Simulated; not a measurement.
## H_i (antibonding, by P) (−1) in a 54-atom cell of BP (F-43m)

Wanted: the geometry of H_i (antibonding, by P) at charge −1 in BP (F-43m), and the states that it brings. We take a cell of 54 host atoms with 1 H put in.

Program: an electronic-structure code. Level of theory: plane-wave PAW DFT, r2SCAN; relaxation and single points of a defect supercell at fixed charge in a uniform background. Results are calculated unless marked as measured.

**1. The starting structure**

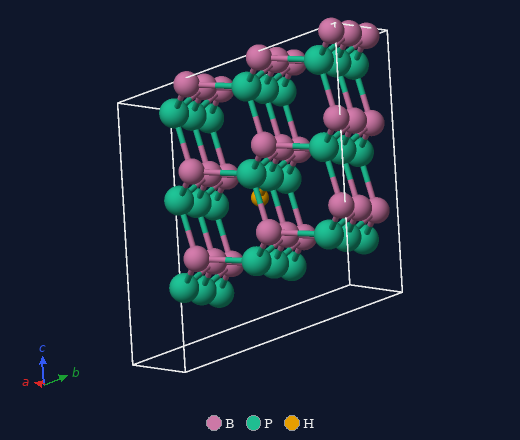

The starting structure, seen slightly off an axis (boron pink, phosphorus teal, hydrogen orange).

The cell holds 55 atoms: 27 B, 27 P and 1 H. Its edges and angles: a = 9.912 Å, b = 9.912 Å, c = 9.912 Å, α = 60.0°, β = 60.0°, γ = 60.0°. It derives from BP (space group F-43m). Nearest the centre at fractional (0.189, 0.523, 0.523): H55 at 0.00 Å, P10 at 1.47 Å, B17 at 2.07 Å, B29 at 2.07 Å, B33 at 2.07 Å, P46 at 2.27 Å, P8 at 2.27 Å, P4 at 2.27 Å. The cell carries charge −1.

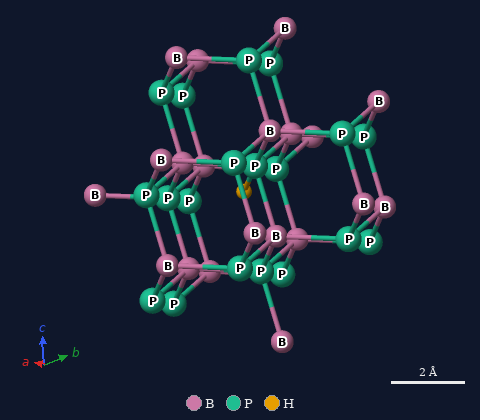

The atoms within 5 Å of the centre.

Coordinates:

```xyz
55
Lattice="0.0000 7.0087 7.0087 7.0087 0.0000 7.0087 7.0087 7.0087 0.0000" Properties=species:S:1:pos:R:3 pbc="T T T"
B     0.0000    0.0000    0.0000
P     3.5043    3.5043    3.5043
B     2.3362    2.3362    0.0000
P     5.8406    5.8406    3.5043
B     4.6725    4.6725    0.0000
P     8.1768    8.1768    3.5043
B     2.3362    0.0000    2.3362
P     5.8406    3.5043    5.8406
B     4.6725    2.3362    2.3362
P     8.1768    5.8406    5.8406
B     7.0087    4.6725    2.3362
P    10.5130    8.1768    5.8406
B     4.6725    0.0000    4.6725
P     8.1768    3.5043    8.1768
B     7.0087    2.3362    4.6725
P    10.5130    5.8406    8.1768
B     9.3449    4.6725    4.6725
P    12.8493    8.1768    8.1768
B     0.0000    2.3362    2.3362
P     3.5043    5.8406    5.8406
B     2.3362    4.6725    2.3362
P     5.8406    8.1768    5.8406
B     4.6725    7.0087    2.3362
P     8.1768   10.5130    5.8406
B     2.3362    2.3362    4.6725
P     5.8406    5.8406    8.1768
B     4.6725    4.6725    4.6725
P     8.1768    8.1768    8.1768
B     7.0087    7.0087    4.6725
P    10.5130   10.5130    8.1768
B     4.6725    2.3362    7.0087
P     8.1768    5.8406   10.5130
B     7.0087    4.6725    7.0087
P    10.5130    8.1768   10.5130
B     9.3449    7.0087    7.0087
P    12.8493   10.5130   10.5130
B     0.0000    4.6725    4.6725
P     3.5043    8.1768    8.1768
B     2.3362    7.0087    4.6725
P     5.8406   10.5130    8.1768
B     4.6725    9.3449    4.6725
P     8.1768   12.8493    8.1768
B     2.3362    4.6725    7.0087
P     5.8406    8.1768   10.5130
B     4.6725    7.0087    7.0087
P     8.1768   10.5130   10.5130
B     7.0087    9.3449    7.0087
P    10.5130   12.8493   10.5130
B     4.6725    4.6725    9.3449
P     8.1768    8.1768   12.8493
B     7.0087    7.0087    9.3449
P    10.5130   10.5130   12.8493
B     9.3449    9.3449    9.3449
P    12.8493   12.8493   12.8493
H     7.3256    4.9894    4.9894
```

The host's dielectric constants go in as inputs: 9.31 for the electrons alone, 9.42 with the ions, computed on the host (DFPT, PBEsol, on the r2SCAN cell), and a cell off the functional's own equilibrium shifts the ionic part.

The relaxed host is scaled by +3.0 % along all axes; the dielectric constants are those of the unstrained host.

The cell's shortest repeat is 9.9 Å.

**2. Relaxation, r2SCAN**

Random displacements of about 0.05 Å break the site symmetry at the start, so that the relaxation can reach a distorted minimum if there is one. Forces are taken on a 2×2×2 shifted mesh. The cell holds 1 electron more than the neutral one, with a uniform background that keeps it neutral on the whole.

Input file qm1.relax/input.yaml:

```yaml
crystal:
  lattice:
    - [0.0, 2.33623097, 2.33623097]
    - [2.33623097, 0.0, 2.33623097]
    - [2.33623097, 2.33623097, 0.0]
  atoms:
    - { symbol: B, position: [0.0, 0.0, 0.0] }
    - { symbol: P, position: [0.75, 0.75, 0.75] }
  supercell: [3, 3, 3]
  defects:
    - { interstitial: { symbol: H, position: [0.189277, 0.522611, 0.522611] } }
total_charge: -1
basis:
  ecutwfc: 500
  xc_grid: 2
hamiltonian:
  xc: r2scan
  pseudopotentials: { kind: paw, paw: { folder: soft_1 } }
kpoints:
  mp_grid: { grid: [2, 2, 2], shift: [0.5, 0.5, 0.5] }
scf:
  occupations: { method: fixed }
  max_iter: 80
output:
  forces: true
  charged_corrections: { epsilon: 9.31, static_epsilon: 9.42 }
relax:
  f_tol: 0.02
  max_steps: 80
  random_displacement: { amplitude: 0.05, seed: 3115 }
checkpoint:
  write: "../qm1.relax.run"
  compress: false
  write_wavefunctions: true
  write_every: 100000
```

Started as:

```bash
> dft run input.yaml --threads 4 --pin off --max-ram 7536MiB --backend cpu --events-out ev --progress --plain --runs-dir out
```

Numbers of over 12 decimals in the logs are rounded to 6 here.

Log:

```text
[... repeated set-up lines and file paths are left out, and long positions are rounded to six places ...]
Engine: dft, x86_64-unknown-linux-gnu
Pseudopotentials: kind: paw
Pseudopotential: B, paw, valence charge 3, recommended cutoff 500 eV (meta_gga), soft_1/B.paw
Pseudopotential: P, paw, valence charge 5, recommended cutoff 500 eV (meta_gga), soft_1/P.paw
Pseudopotential: H, paw, valence charge 1, recommended cutoff 500 eV (meta_gga), soft_1/H.paw
Functional definition: r2SCAN
  parameter k0 = 0.174
  parameter k1 = 0.065
  parameter a1 = 4.9479
  exchange = r2scan_x(k0 = k0, k1 = k1, a1 = a1)
  correlation = r2scan_c
Crystal: 55 atoms, lattice volume = 688.559 Å³
Basis set: ecut = 500 eV, 17477 PW (Γ), exchange–correlation on 150×150×150 points (8 copies of the dense FFT grid, shifted against one another)
Bands: 164, of which v1, the nominal top of the filled ones, is band 109 counted from 1 (108 counted from 0)
Symmetry: 1 space group operations
k-points: 4 of 8 (time reversal used)
Non-local potential: B, projectors of the file, l = 0: 2, l = 1: 2, l = 2: 1
Non-local potential: P, projectors of the file, l = 0: 2, l = 1: 2, l = 2: 1
Non-local potential: H, projectors of the file, l = 0: 2, l = 1: 1
PAW form: soft (Blöchl's): semilocal exchange-correlation on the pseudo side does not see the compensation charge
PAW frozen core: B, regenerated for the run's functional (the file was generated under x = pbe(κ = 0.804, μ = 0.219515), c = pbe(β = 0.066725))
PAW frozen core: P, regenerated for the run's functional (the file was generated under x = pbe(κ = 0.804, μ = 0.219515), c = pbe(β = 0.066725))
PAW one-centre angular grid: B, 302 points (default); XC on 223 of its mesh's 2233 points in the sphere
PAW one-centre angular grid: P, 302 points (default); XC on 160 Gauss nodes
PAW one-centre angular grid: H, 302 points (default); XC on 160 Gauss nodes
Initial density: superposition of atomic densities (chi_scale 0.1, normalization cell, long waves kept (reshape's long-wave potential 0.01 eV rms))
Initial wavefunctions: pseudopotential atomic-orbital guess
Functional: x = r2scan, c = r2scan; τ floored in thin density (d = 2e-4 eV/Å³)
SCF iter   1: F=—  HF=-24758.834374 eV  |F-HF|=—  |Δ(HF+E_count)|=         —  Δρ=7.57e-2  dr2=4.32e1  dr2_τ=4.58e0  ethr=3.10e-3  ⟨swp⟩=5.5  Hψ=2409  notcnv=0  defer=203
preconditioner: auto → Resta (q_TF=auto, 2.252 Å⁻¹)  ε∞=4.5  [insulator: Δε(μ)=1.441 eV  Ē_g=11.163 eV  n_scr=136 (ndim 8)  ℏωp=20.9 eV  f_vac=0.000  ε∞_Penn≈4.5]
SCF iter   2: F=—  HF=-24751.368242 eV  |F-HF|=—  |Δ(HF+E_count)|=    7.47e0  Δρ=3.77e-2  dr2=9.06e0  dr2_τ=2.03e-1  ethr=3.10e-3  ⟨swp⟩=3.0  Hψ=1167  notcnv=0  defer=205
SCF iter   3: F=—  HF=-24750.725411 eV  |F-HF|=—  |Δ(HF+E_count)|=   6.43e-1  Δρ=8.27e-3  dr2=4.98e-1  dr2_τ=1.58e-2  ethr=3.10e-3  ⟨swp⟩=3.0  Hψ=930  notcnv=0  defer=196
SCF iter   4: F=—  HF=-24750.745114 eV  |F-HF|=—  |Δ(HF+E_count)|=   1.97e-2  Δρ=1.36e-3  dr2=1.29e-2  dr2_τ=6.25e-4  ethr=2.29e-4  ⟨swp⟩=3.0  Hψ=1132  notcnv=0  defer=212
SCF iter   5: F=—  HF=-24750.748345 eV  |F-HF|=—  |Δ(HF+E_count)|=   3.23e-3  Δρ=4.31e-4  dr2=2.38e-3  dr2_τ=9.10e-5  ethr=5.94e-6  ⟨swp⟩=4.2  Hψ=1202  notcnv=0  defer=212
SCF iter   6: F=—  HF=-24750.748170 eV  |F-HF|=—  |Δ(HF+E_count)|=   1.75e-4  Δρ=8.94e-5  dr2=6.91e-5  dr2_τ=4.26e-6  ethr=1.09e-6  ⟨swp⟩=3.0  Hψ=748  notcnv=0  defer=212
SCF iter   7: F=-24750.748180 eV  HF=-24750.748181 eV  |F-HF|=1.45e-6  |Δ(HF+E_count)|=   1.14e-5  Δρ=1.99e-5  dr2=3.20e-6  dr2_τ=1.69e-7  ethr=4.59e-9  ⟨swp⟩=6.0  Hψ=2338  notcnv=0
SCF 1 converged in 7 iterations: F = -24750.748180 eV  dr2 = 3.20e-6
  greatest PAW one-centre occupation: 0.762 electrons in one spin orbital (limit 2), on the P atom at site 3 (counted from 0), in its partial waves of l = 0
relax step   1: F+E_penalty+E_count = -24750.74817964 eV  Δ(F+E_penalty+E_count) = +0.000e0 eV  max|allowed force component| = 1.802e0 eV/Å  Δτ_max = 0.0000 Å  (7 SCF iters, dr2 threshold 1.00e-5 eV, accepted)
[... the SCF cycles and remarks between the steps are left out from here to the last step ...]
relax step   2: F+E_penalty+E_count = -24752.14600985 eV  Δ(F+E_penalty+E_count) = -1.398e0 eV  max|allowed force component| = 9.977e-1 eV/Å  Δτ_max = 0.1987 Å  (5 SCF iters, dr2 threshold 1.00e-4 eV, accepted)
relax step   3: F+E_penalty+E_count = -24752.57811426 eV  Δ(F+E_penalty+E_count) = -4.321e-1 eV  max|allowed force component| = 1.703e-1 eV/Å  Δτ_max = 0.2000 Å  (5 SCF iters, dr2 threshold 6.22e-5 eV, accepted)
relax step   4: F+E_penalty+E_count = -24752.62169221 eV  Δ(F+E_penalty+E_count) = -4.358e-2 eV  max|allowed force component| = 6.036e-2 eV/Å  Δτ_max = 0.1748 Å  (6 SCF iters, dr2 threshold 1.81e-6 eV, accepted)
relax step   5: F+E_penalty+E_count = -24752.62196475 eV  Δ(F+E_penalty+E_count) = -2.725e-4 eV  max|allowed force component| = 4.042e-2 eV/Å  Δτ_max = 0.0068 Å  (4 SCF iters, accepted)
relax step   6: F+E_penalty+E_count = -24752.62330443 eV  Δ(F+E_penalty+E_count) = -1.340e-3 eV  max|allowed force component| = 1.057e-2 eV/Å  Δτ_max = 0.0084 Å  (5 SCF iters, accepted)
SCF iter   1: F=—  HF=-24752.623308 eV  |F-HF|=—  |Δ(HF+E_count)|=         —  Δρ=4.33e-4  dr2=1.18e-3  dr2_τ=1.54e-4  ethr=5.09e-6  ⟨swp⟩=5.0  Hψ=1310  notcnv=0  defer=212
SCF iter   2: F=—  HF=-24752.623353 eV  |F-HF|=—  |Δ(HF+E_count)|=   4.57e-5  Δρ=2.44e-4  dr2=3.00e-4  dr2_τ=2.68e-6  ethr=5.41e-7  ⟨swp⟩=2.0  Hψ=823  notcnv=0  defer=211
SCF iter   3: F=—  HF=-24752.623330 eV  |F-HF|=—  |Δ(HF+E_count)|=   2.33e-5  Δρ=3.18e-5  dr2=6.66e-6  dr2_τ=3.58e-7  ethr=1.38e-7  ⟨swp⟩=2.8  Hψ=765  notcnv=0  defer=205
SCF iter   4: F=—  HF=-24752.623134 eV  |F-HF|=—  |Δ(HF+E_count)|=   1.96e-4  Δρ=7.98e-6  dr2=2.88e-7  dr2_τ=1.83e-8  ethr=3.06e-9  ⟨swp⟩=3.0  Hψ=906  notcnv=0  defer=205
SCF iter   5: F=-24752.623134 eV  HF=-24752.623134 eV  |F-HF|=2.22e-9  |Δ(HF+E_count)|=   2.71e-7  Δρ=1.90e-6  dr2=2.56e-8  dr2_τ=1.87e-9  ethr=4.59e-11  ⟨swp⟩=5.8  Hψ=2047  notcnv=0
SCF 7 converged in 5 iterations: F = -24752.623134 eV  dr2 = 2.56e-8
relax step   7: F+E_penalty+E_count = -24752.62313445 eV  Δ(F+E_penalty+E_count) = +1.700e-4 eV  max|allowed force component| = 1.832e-2 eV/Å  Δτ_max = 0.0203 Å  (5 SCF iters, accepted)
NSCF: frozen V_eff on 4 k-points
the band table was solved once a step of the walk had ended and its energy, with any forces and stress, was formed, with the checks that follow a solve (3907 applications of the Hamiltonian). They found nothing against the state; [...]
iter 1 solved again at ethr=1.18e-11 eV; its pass at ethr=3.10e-3 eV (dr2=2.57e-8 eV) is discarded
SCF iter   1: F=—  HF=-24752.623134 eV  |F-HF|=—  |Δ(HF+E_count)|=         —  Δρ=1.90e-6  dr2=2.57e-8  dr2_τ=1.87e-9  ethr=1.18e-11  ⟨swp⟩=1.0  Hψ=1828  notcnv=0
SCF iter   2: F=-24752.623134 eV  HF=-24752.623134 eV  |F-HF|=4.95e-9  |Δ(HF+E_count)|=   5.76e-9  Δρ=1.07e-6  dr2=5.98e-9  dr2_τ=1.79e-10  ethr=1.18e-11  ⟨swp⟩=4.0  Hψ=1552  notcnv=0
SCF 8 converged in 2 iterations: F = -24752.623134 eV  dr2 = 5.98e-9
NSCF: frozen V_eff on 4 k-points
the band table was solved once a step of the walk had ended and its energy, with any forces and stress, was formed, with the checks that follow a solve (2480 applications of the Hamiltonian). They found nothing against the state; [...]
SCF converged after 2 iterations
Free energy (F): -24752.623134 eV
Harris-Foulkes:  -24752.623134 eV  (|F-HF|=4.95e-9)
Internal energy: -24752.623134 eV  (E = F + TS)
E sigma→0 (E₀):  -24752.623134 eV
Fermi energy:    8.624244 eV
--- Per-component energies (eV) ---
  E_band       = 348.020620
  E_kinetic    = 3176.494031
  E_local      = -1809.470648  (includes V_loc(G=0)·N_el)
  E_nonlocal   = 1044.084971
  E_hartree    = 496.476358
  E_xc         = -2721.322589
  E_vxc        = -2916.534195  (∫ρ·V_xc dr)
  E_paw        = -17427.453895  (= ΣΔE_a)
  E_vpaw       = -272.427586  (= ΣTr[D̂ρ^β])
  E_aug_tail   = -0.000067  (compensation charges beyond the density's cutoff)
  E_vtau       = 132.921322  (kinetic-family band-sum trace: ∫τ·v_τ [+ j·A + Jᵃ·Aᵃ] dr)
  E_ewald      = -7508.480616
  E_core_change = -2.950681  (= ΣΔE_core)
  E_smearing   = -0.000000  (= −TS)
  E_closure    = 0.000000  (closes the sum)
  E_deformation_potential = -14.912812  (in the stress; not in F)
  Σ components = -24752.623134   (vs F -24752.623134, Δ=0.00e0)
--- Forces (eV/Å), atoms counted from 1 ---
  atom   1  B     -0.00071305     0.00241077    -0.00326948
  atom   2  P      0.00327067    -0.00288379    -0.00025563
  [... 1 atom left out ...]
  atom   4  P     -0.00248872    -0.00127431    -0.00216794
  [... 3 atoms left out ...]
  atom   8  P     -0.00064879    -0.00573924    -0.00099049
  [... 1 atom left out ...]
  atom  10  P     -0.00396541    -0.00972947    -0.00551958
  atom  11  B      0.00254437     0.00549842    -0.00005225
  [... 3 atoms left out ...]
  atom  15  B      0.00083288     0.00047339     0.00390057
  [... 1 atom left out ...]
  atom  17  B     -0.00317884     0.00295771     0.00068934
  [... 11 atoms left out ...]
  atom  29  B     -0.00237060    -0.00391681    -0.00253030
  [... 3 atoms left out ...]
  atom  33  B     -0.00107318     0.00221405    -0.00580528
  [... 12 atoms left out ...]
  atom  46  P     -0.00216496    -0.00251449    -0.00174662
  [... 8 atoms left out ...]
  atom  55  H      0.01796049     0.01641667     0.01835299
  max |Σ_I F_I| component: 1.76e-3 eV/Å
--- Charged-cell corrections in eV (Makov–Payne, q = -1.000 e, ε = 9.420) ---
  F (periodic)     = -24752.623134  (uncorrected; the corrections below are reported, never added to it)
  E_corr1          = +0.249994  (monopole, q²α_M/2εL)
  F Makov-Payne    = -24752.373140  (F + E_corr1; no measured alignment; for a localised charge, not one spread in a band: unchecked)
  no potential alignment in this run, which stands beside a crystal: run the host's input off dft write-host-input, and read the two finished runs by dft place-levels (neither reads a slab, a wire or a sheet, whose cell leaves a vacuum)
--- Band table (eV) ---
  k-point 0: bands = ["-7.3520", "-6.4013", "-5.8415", "-5.7676", [... 156 left out ...] "14.3026", "14.3031", "14.8476", "15.1724"]
  k-point 1: bands = ["-7.0294", "-6.7105", "-6.3857", "-6.0995", [... 156 left out ...] "14.2030", "14.2966", "14.3129", "14.3351"]
  [... further k-points left out ...]
--- Relaxed structure (7 steps of the walk, 7 accepted, 0 SCFs on fresh bases) ---
  F+E_penalty+E_count = -24752.62313445 eV   max|allowed force component| = 1.832e-2 eV/Å
  atoms:
    - { symbol: B, position: [0.000784, 0.001092, 0.000615] }
    - { symbol: P, position: [0.251320, 0.250595, 0.250145] }
    [... 1 atom left out ...]
    - { symbol: P, position: [0.248349, 0.257397, 0.581701] }
    [... 3 atoms left out ...]
    - { symbol: P, position: [0.248383, 0.582167, 0.256864] }
    [... 1 atom left out ...]
    - { symbol: P, position: [0.248579, 0.582360, 0.581936] }
    - { symbol: B, position: [-0.001147, 0.332701, 0.668995] }
    [... 3 atoms left out ...]
    - { symbol: B, position: [-0.001134, 0.669439, 0.332264] }
    [... 1 atom left out ...]
    - { symbol: B, position: [-0.000975, 0.669174, 0.668731] }
    [... 11 atoms left out ...]
    - { symbol: B, position: [0.335391, 0.332860, 0.668744] }
    [... 3 atoms left out ...]
    - { symbol: B, position: [0.335376, 0.669185, 0.332391] }
    [... 12 atoms left out ...]
    - { symbol: P, position: [0.923462, 0.582189, 0.581754] }
    [... 8 atoms left out ...]
    - { symbol: H, position: [0.166304, 0.499953, 0.499644] }
```

Run time: 69 s. Hardware: 4 threads of Intel Xeon 6975P-C (Granite Rapids), shared host; peak memory 3.3 GiB.

Relaxation path:

```tsv
step	energy less that of the first step (eV)	largest force component (eV/Å)
1	0.0000	1.8022
2	-1.3978	0.9977
3	-1.8299	0.1703
4	-1.8735	0.0604
5	-1.8738	0.0404
6	-1.8751	0.0106
7	-1.8750	0.0183
```

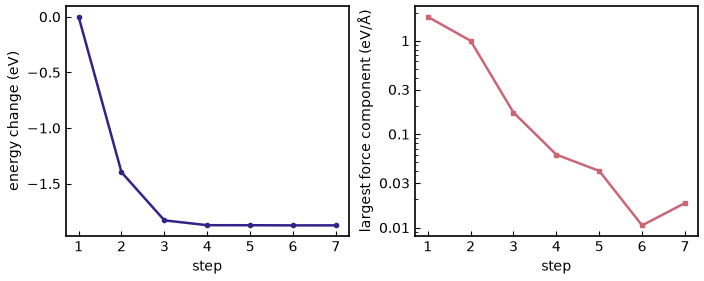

Energy and largest force along the relaxation.

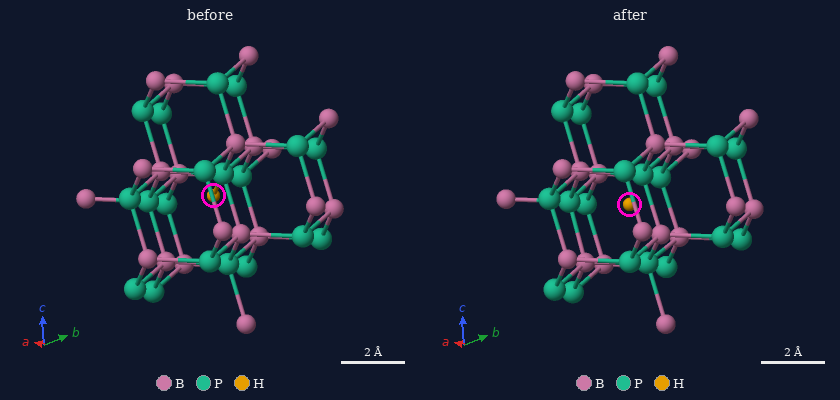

Before and after: the atoms that start within 5 Å of the centre. H55, which moves most, is ringed if it is among them.

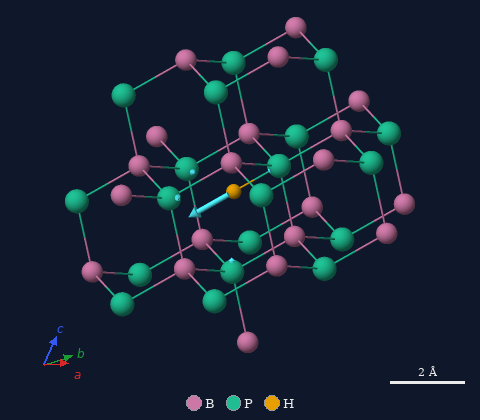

Displacements in the relaxation from the typed sites near the centre, exaggerated, the mean shift taken out; the longest in the cell stands for 0.56 Å.

The atoms that moved most (Å, from the sites as typed, ahead of the random displacement, the mean shift of all atoms taken out):

```tsv
atom	dx	dy	dz	length
H55	-0.324	-0.323	-0.324	0.561
P4	0.036	-0.024	0.036	0.056
P8	0.035	0.036	-0.024	0.056
P46	-0.024	0.035	0.035	0.055
P10	-0.021	-0.021	-0.021	0.036
B29	0.007	0.028	0.007	0.029
B33	0.007	0.007	0.028	0.029
B17	0.028	0.007	0.006	0.029
```

The largest force component ends at 0.0183 eV/Å, within the tolerance of 0.02 eV/Å. The energy fell by 1.87 eV, counted from the randomly displaced start.

Neighbours of H55 at the end:

```tsv
atom	distance (Å)
P4	1.963
P8	1.965
P46	1.965
P10	1.999
B27	2.346
B11	2.346
B15	2.347
B29	2.370
B33	2.371
B17	2.371
```

[end of part 1 of 2]

[Logs are printed without paths, hosts, clocks, repeated set-up lines and the standing remarks that a program may print on its own settings, such as how far it seeks lower states.]

[Hosts, paths, dates, database ids (printed as entryN), source tags and the programs' standing remarks are cut or masked in the printed files.]

[A defect's name tells the site on which it was built; relaxed atoms can leave that site.]

[For some hosts the program warned that the k-mesh of the response run may be too coarse for force constants and the static dielectric constant; such warnings are not shown here.]
